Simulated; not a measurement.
# C_Al in AlN: formation energy and charge states

C on an Al site (C_Al) in AlN (P6₃mc), in a supercell of 72 atoms, by r²SCAN. Formation energies are given with chemical potentials of the pure elements. For Al that is the Al-rich limit. Other conditions shift all charge states alike, by an amount that depends on the compounds of C too. The solid line is the lowest formation energy, dotted lines continue each charge state, and the slope is the charge.

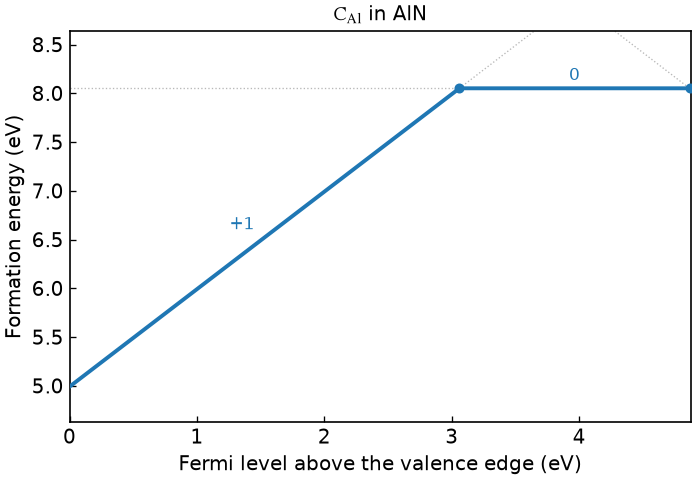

From the valence edge to the conduction edge the lowest charge state goes +1 → 0 → −1. The transition levels are ε(+1/0) = 3.06 eV and ε(0/−1) = 4.87 eV, counted from the valence edge. ε(0/−1) lies so close to a band edge that a cell of 72 atoms can't tell it from a shallow level.

Charge states from +1 to −1 were run. The corrections for finite cell size reach 0.35 eV. The gap is 4.88 eV in r²SCAN, as a rule still less than the measured one. C is taken from the pure element. If one of its compounds is more stable under these conditions, the defect costs more, by the same amount in every charge state.

Values given without a source come from calculations.

Wall times in the study that this comes from, which may hold more runs than are used here, all on 4 threads of Intel Xeon Platinum 8375C at 2.90GHz (Ice Lake), shared host:

| run | level | formula | atoms | charge | k-mesh | cutoff | runs | wall time |
| --- | --- | --- | --- | --- | --- | --- | --- | --- |
| relaxation of atoms | r2SCAN | Al35CN36 | 72 | -1 | 1×1×1 | 500 eV | 1 | 2.5 min |
| relaxation of atoms | r2SCAN, spin-polarised | Al35CN36 | 72 | 0 | 1×1×1 | 500 eV | 1 | 3.7 min |
| relaxation of atoms | r2SCAN | Al35CN36 | 72 | +1 | 1×1×1 | 500 eV | 1 | 53 s |
| relaxation of atoms and bands | r2SCAN | AlN | 8 | 0 | 3×3×1 | 500 eV | 1 | 6.7 s |
| SCF, from a saved state | r2SCAN | Al35CN36 | 72 | -1 | 2×2×2 | 500 eV | 1 | 44 s |
| SCF, from a saved state | r2SCAN, spin-polarised | Al35CN36 | 72 | 0 | 2×2×2 | 500 eV | 2 | 1.8 to 2.1 min each |
| SCF and fields at the nuclei, from a saved state | r2SCAN, spin-polarised | Al35CN36 | 72 | 0 | 2×2×2 | 500 eV | 1 | 1.8 min |
| SCF, from a saved state | r2SCAN | Al35CN36 | 72 | +1 | 2×2×2 | 500 eV | 1 | 43 s |
| SCF and bands | r2SCAN | AlN | 8 | 0 | 6×6×2 | 500 eV | 1 | 6 s |
| place-levels (post-processing) | r2SCAN | Al35CN36 | 72 | 0 | – | – | 1 | 0.4 s |

Each time is that of one step. Some steps read the files of earlier runs, which need not all be listed here.
